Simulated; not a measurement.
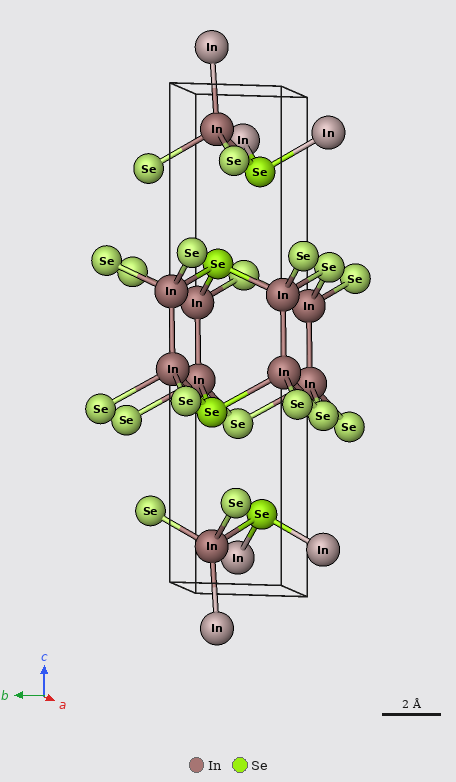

*The structure as given in the input (ball-and-stick view of the cell of the calculation, set on other vectors, seen at an oblique angle; neighbours outside the cell are drawn fainter).*

Near neighbours in the crystal (not all of them lie inside the picture): In has 1 In at 2.70 to 2.86 Å and 3 Se at 2.41 to 2.87 Å; Se has 3 In at 2.41 to 2.87 Å.

Single-point calculation, with input and output: InSe

System: InSe (8 atoms in the cell).
Method: DFT r2SCAN, scalar-relativistic, plane waves, PAW, no spin polarisation.

The structure derives from a Materials Project entry. It belongs to a series of runs on one base structure; here: all atoms moved at random, sigma 0.1 A a component. Figures and captions count atoms from 1; the log counts them from 0 in places.

### Output
```
Engine: dft, aarch64-unknown-linux-gnu
Pseudopotentials: kind: paw
Pseudopotential: In, paw, valence charge 13, recommended cutoff 500 eV (meta_gga), In.paw
Pseudopotential: Se, paw, valence charge 16, recommended cutoff 500 eV (meta_gga), Se.paw
Functional definition: r2SCAN
  parameter k0 = 0.174
  parameter k1 = 0.065
  parameter a1 = 4.9479
  exchange = r2scan_x(k0 = k0, k1 = k1, a1 = a1)
  correlation = r2scan_c
Crystal: 8 atoms, lattice volume = 246.266 Å³
Basis set: ecut = 500 eV, 6297 PW (Γ), exchange–correlation on 120×120×512 points (64 copies of the dense FFT grid, shifted against one another)
Bands: 70, of which v1, the nominal top of the filled ones, is band 58 counted from 1 (57 counted from 0)
Symmetry: 1 space group operations
Space group: P1 (ITA 1), of the structure as read, at distance tolerance 6.3e-5 Å
k-points: 40 of 72 (time reversal used)
Non-local potential: In, projectors of the file, l = 0: 2, l = 1: 2, l = 2: 2, l = 3: 2
Non-local potential: Se, projectors of the file, l = 0: 2, l = 1: 2, l = 2: 3, l = 3: 1
PAW form: soft (Blöchl's): semilocal exchange-correlation on the pseudo side does not see the compensation charge
PAW frozen core: In, regenerated for the run's functional (the file was generated under x = pbe(κ = 0.804, μ = 0.2195149727645171), c = pbe(β = 0.06672455060314922))
PAW frozen core: Se, regenerated for the run's functional (the file was generated under x = pbe(κ = 0.804, μ = 0.2195149727645171), c = pbe(β = 0.06672455060314922))
PAW one-centre angular grid: In, 590 points (default); XC on 289 of its mesh's 2783 points in the sphere
PAW one-centre angular grid: Se, 590 points (default); XC on 160 Gauss nodes
Initial density: superposition of atomic densities (neutral atoms: chi_scale 0, normalization atom), corrected by the library's trained network
Initial wavefunctions: pseudopotential atomic-orbital guess
Functional: x = r2scan, c = r2scan; τ floored in thin density (d = 2e-4 eV/Å³)
SCF iter   1: F=—  HF=-44364.468742 eV  |F-HF|=—  |Δ(HF+E_count)|=         —  Δρ=5.71e-3  dr2=7.90e-2  dr2_τ=3.25e-2  ethr=1.77e-3  ⟨swp⟩=6.2  Hψ=11150  notcnv=0  defer=11
preconditioner: auto → Resta (q_TF=auto, 2.407 Å⁻¹)  ε∞=3.0  [insulator: Δε(μ)=0.937 eV  Ē_g=14.703 eV  σ=0.050 eV  W_gap=1.00  n_scr=66 (ndim 8)  ℏωp=20.6 eV  f_vac=0.125  D(μ)=0.00/eV (n_scr^D=0)  ε∞_Penn≈3.0]
SCF iter   2: F=—  HF=-44364.491871 eV  |F-HF|=—  |Δ(HF+E_count)|=   2.31e-2  Δρ=2.49e-3  dr2=1.19e-2  dr2_τ=5.19e-4  ethr=6.81e-5  ⟨swp⟩=3.0  Hψ=5732  notcnv=0  defer=308
SCF iter   3: F=—  HF=-44364.492501 eV  |F-HF|=—  |Δ(HF+E_count)|=   6.30e-4  Δρ=8.10e-4  dr2=4.31e-3  dr2_τ=7.73e-5  ethr=1.02e-5  ⟨swp⟩=2.0  Hψ=3844  notcnv=0  defer=188
automatic band count: iteration 3 solves 67 bands in place of 70: the levels show a gap, and the empty bands left out lie too high to hold charge; the band table lists the bands solved (type scf.n_extra_bands for more)
SCF iter   4: F=—  HF=-44364.492361 eV  |F-HF|=—  |Δ(HF+E_count)|=   1.40e-4  Δρ=3.59e-4  dr2=9.16e-4  dr2_τ=1.33e-5  ethr=3.71e-6  ⟨swp⟩=2.0  Hψ=2858  notcnv=0  defer=188
SCF iter   5: F=—  HF=-44364.492362 eV  |F-HF|=—  |Δ(HF+E_count)|=   1.47e-6  Δρ=1.30e-4  dr2=5.52e-5  dr2_τ=2.00e-6  ethr=7.90e-7  ⟨swp⟩=2.0  Hψ=2820  notcnv=0  defer=188
SCF iter   6: F=—  HF=-44364.492535 eV  |F-HF|=—  |Δ(HF+E_count)|=   1.73e-4  Δρ=4.16e-5  dr2=5.50e-6  dr2_τ=1.06e-7  ethr=4.76e-8  ⟨swp⟩=2.0  Hψ=4493  notcnv=0  defer=188
SCF iter   7: F=—  HF=-44364.492539 eV  |F-HF|=—  |Δ(HF+E_count)|=   3.57e-6  Δρ=1.07e-5  dr2=6.75e-7  dr2_τ=1.16e-8  ethr=4.75e-9  ⟨swp⟩=2.2  Hψ=3827  notcnv=0  defer=188
SCF iter   8: F=-44364.492539 eV  HF=-44364.492539 eV  |F-HF|=2.73e-8  |Δ(HF+E_count)|=   1.31e-7  Δρ=4.16e-6  dr2=6.55e-8  dr2_τ=2.39e-9  ethr=8.62e-11  ⟨swp⟩=9.8  Hψ=11334  notcnv=0
SCF 1 converged in 8 iterations: F = -44364.492539 eV  dr2 = 6.55e-8
  greatest PAW one-centre occupation: 1.000 electrons in one spin orbital (limit 2), on the Se atom at site 7 (counted from 0), in its partial waves of l = 2
SCF converged after 8 iterations
Free energy (F): -44364.492539 eV
Harris-Foulkes:  -44364.492539 eV  (|F-HF|=2.73e-8)
Internal energy: -44364.492539 eV  (E = F + TS)
E sigma→0 (E₀):  -44364.492539 eV
Fermi energy:    6.744166 eV
--- Per-component energies (eV) ---
  E_band       = -1982.213081
  E_kinetic    = 1445.390172
  E_local      = -16402.237600  (includes V_loc(G=0)·N_el)
  E_nonlocal   = -909.875527
  E_hartree    = 7553.461855
  E_xc         = -1195.590099
  E_vxc        = -847.992603  (∫ρ·V_xc dr)
  E_paw        = -24438.728277  (= ΣΔE_a)
  E_vpaw       = -424.971050  (= ΣTr[D̂ρ^β])
  E_aug_tail   = -0.000795  (compensation charges beyond the density's cutoff)
  E_vtau       = 50.556328  (kinetic-family band-sum trace: ∫τ·v_τ [+ j·A + Jᵃ·Aᵃ] dr)
  E_ewald      = -10413.715370
  E_core_change = -3.196898  (= ΣΔE_core)
  E_smearing   = -0.000000  (= −TS)
  E_closure    = -0.000000  (closes the sum)
  Σ components = -44364.492539   (vs F -44364.492539, Δ=0.00e0)
--- Forces (eV/Å), atoms counted from 1 ---
  atom   1  In     0.03244634    -1.91228521     0.42522970
  atom   2  In     0.98014855     0.84174454     0.41504108
  atom   3  In    -0.68113760     0.53094284     0.22682123
  atom   4  In    -0.13508571    -1.04806349    -0.05314342
  atom   5  Se     0.68870541    -0.49321163     0.05577564
  atom   6  Se     0.12859444     1.01852495    -0.23795604
  atom   7  Se     0.00463145     2.06822812     0.19891344
  atom   8  Se    -1.01830038    -1.00587191    -1.03064324
  max |Σ_I F_I| component: 3.84e-5 eV/Å
--- Stress (GPa, compression-positive) ---
        0.423525       0.094792       0.338533
        0.094792       1.443068       3.929728
        0.338532       3.929729       1.308329
  P = ⅓ Tr σ = 1.0583 GPa (10.583 kbar)
--- Band table (eV; the first three rows and the last of 40) ---
  k-point 0: bands = ["-42.0702", "-42.0649", "-42.0261", "-41.9998", "-41.9907", "-41.8069", "-41.8001", "-41.7833", "-41.7623", "-41.7581", "-41.7186", "-41.7061", "-41.6990", "-41.6708", "-41.6683", "-41.5370", "-41.5178", "-41.5142", "-41.4765", "-41.4748", "-9.2294", "-9.0943", "-8.9867", "-8.9297", "-8.8792", "-8.8682", "-8.7991", "-8.7618", "-8.7591", "-8.6921", "-8.6427", "-8.6377", "-8.6298", "-8.5854", "-8.4895", "-8.4876", "-8.4730", "-8.4659", "-8.4401", "-8.4156", "-7.6180", "-7.2836", "-7.1018", "-6.8663", "-0.0293", "0.2829", "2.2346", "2.9761", "4.3981", "4.8814", "4.8928", "4.9569", "5.0555", "5.1654", "5.2969", "5.4727", "5.7832", "6.2711", "7.2172", "8.1139", "8.9756", "9.0236", "10.6333", "10.8912", "10.9227", "11.2009", "12.1389"]
  k-point 1: bands = ["-42.0702", "-42.0649", "-42.0261", "-41.9998", "-41.9907", "-41.8069", "-41.8001", "-41.7833", "-41.7623", "-41.7581", "-41.7186", "-41.7061", "-41.6990", "-41.6708", "-41.6683", "-41.5370", "-41.5178", "-41.5142", "-41.4765", "-41.4748", "-9.2294", "-9.0943", "-8.9867", "-8.9297", "-8.8792", "-8.8682", "-8.7992", "-8.7609", "-8.7599", "-8.6921", "-8.6427", "-8.6377", "-8.6298", "-8.5854", "-8.4895", "-8.4876", "-8.4730", "-8.4659", "-8.4401", "-8.4156", "-7.6177", "-7.2862", "-7.0979", "-6.8678", "0.0191", "0.2135", "2.4936", "2.6637", "4.3977", "4.8848", "4.9101", "5.0181", "5.0700", "5.2911", "5.4692", "5.5816", "5.6423", "5.7832", "7.7029", "7.8241", "8.9416", "9.0563", "10.6331", "10.9029", "10.9105", "11.2005", "12.1620"]
  k-point 2: bands = ["-42.0701", "-42.0649", "-42.0261", "-41.9999", "-41.9907", "-41.8068", "-41.8001", "-41.7833", "-41.7623", "-41.7580", "-41.7186", "-41.7061", "-41.6990", "-41.6708", "-41.6683", "-41.5370", "-41.5178", "-41.5142", "-41.4765", "-41.4748", "-9.2653", "-9.1106", "-9.0044", "-8.9593", "-8.9108", "-8.8608", "-8.8266", "-8.8080", "-8.8012", "-8.7199", "-8.6420", "-8.6321", "-8.6168", "-8.5655", "-8.5147", "-8.5039", "-8.4731", "-8.4638", "-8.3880", "-8.3770", "-7.3769", "-7.0394", "-6.8480", "-6.6252", "0.1205", "0.3835", "2.2647", "2.5414", "3.5712", "3.8712", "4.0071", "4.1902", "4.4813", "4.7331", "5.1514", "5.3325", "5.4425", "6.0575", "8.3268", "8.7028", "9.3433", "9.5550", "10.5351", "10.5933", "11.0347", "11.2169", "11.4453"]
  k-point 39: bands = ["-42.0699", "-42.0648", "-42.0262", "-41.9999", "-41.9906", "-41.8068", "-41.7998", "-41.7833", "-41.7623", "-41.7580", "-41.7185", "-41.7060", "-41.6990", "-41.6708", "-41.6681", "-41.5369", "-41.5177", "-41.5142", "-41.4765", "-41.4746", "-9.4235", "-9.1195", "-9.0813", "-9.0485", "-8.9485", "-8.9245", "-8.8567", "-8.8229", "-8.8215", "-8.7027", "-8.6613", "-8.5952", "-8.5698", "-8.5641", "-8.5370", "-8.5176", "-8.4816", "-8.4697", "-8.3153", "-8.3099", "-6.4717", "-6.1382", "-6.0715", "-5.9673", "-0.3294", "-0.0391", "0.7966", "1.0347", "2.8587", "3.1302", "3.5717", "3.8650", "4.0103", "4.1736", "4.3127", "4.4810", "4.6667", "4.9866", "7.8465", "7.9593", "8.3666", "8.5511", "9.9294", "10.1503", "10.5049", "10.6371", "11.3330"]
```

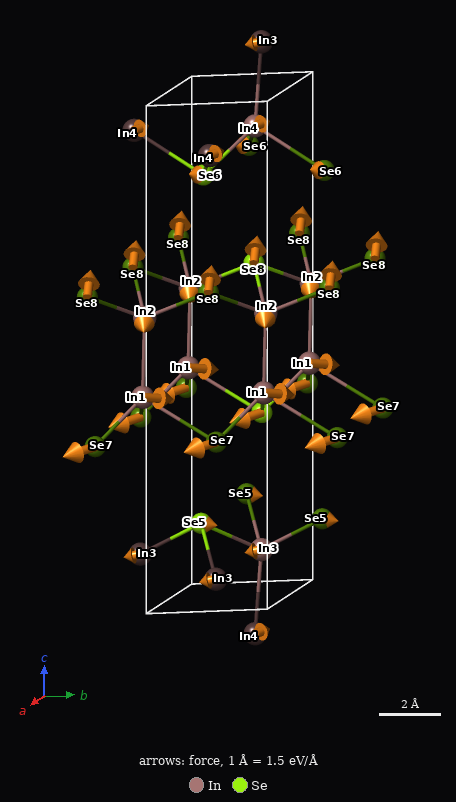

*Forces on the atoms as orange arrows (ball-and-stick view of the cell of the calculation, set on other vectors, seen slightly off an axis; neighbours outside the cell are drawn fainter; atoms are numbered from 1 in the order of the input).*

The largest act on Se7 (2.08 eV/Å); In1 (1.96 eV/Å); Se8 (1.76 eV/Å); In2 (1.36 eV/Å), among others. The geometry is not a stationary point of this energy.

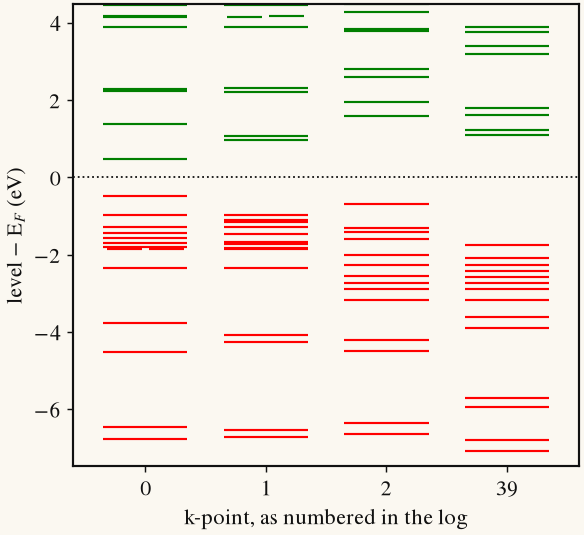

*Kohn–Sham levels near the Fermi level (dotted) at the few k-points that the log prints; levels within 0.02 eV of each other stand side by side.*

Among these points the highest filled and lowest empty levels are 0.95 eV apart, which is the gap on the mesh.

This output came from the following input.

### The input
```yaml
crystal:
  lattice:
    - [4.0432751705, 0.0, 0.0]
    - [-2.0216375853, 3.5015790121, 0.0]
    - [0.0, 0.0, 17.3942964604]
  atoms:
    - { symbol: In, position: [0.0101659194, 1.034126384, 0.5729750352] }
    - { symbol: In, position: [-0.0146427046, 1.002421586, 0.4180182772] }
    - { symbol: In, position: [0.3350695255, 0.6331031964, 0.9188255717] }
    - { symbol: In, position: [0.3642377528, 0.7027428784, 0.0823858682] }
    - { symbol: Se, position: [0.656267661, 0.3305014409, 0.8449880214] }
    - { symbol: Se, position: [0.6553870512, 0.3125125537, 0.1592985615] }
    - { symbol: Se, position: [0.2925630059, 0.6031930543, 0.6512826554] }
    - { symbol: Se, position: [0.3676184554, 0.7147322398, 0.3522260094] }
basis:
  ecutwfc: 500
kpoints:
  mp_grid: { grid: [6, 6, 2] }
hamiltonian:
  xc: r2scan
scf:
  occupations: { method: gaussian, width: 0.05 }
output:
  forces: true
  stress: true
  eigenvalues: true
```

Command:
```bash
dft run input.yaml --threads 2 --pin off --max-ram 5120MiB --backend cpu --events-out ev --progress --plain --runs-dir out
```

### Key numbers

```tsv
quantity	value
outcome	converged
space group (tolerance 0.01 Å)	P1 (1)
electrons treated	116
free energy	−44364.4925 eV
Fermi energy	6.744 eV
gap on the k-point mesh	0.95 eV
pressure	1.06 GPa
largest force (length of the vector)	2.078 eV/Å
hardware	2 threads of Arm Neoverse V2, 24 GiB of memory available, shared host
wall time	57 s (CPU time 1.9 min)
peak memory	1.2 GiB
```
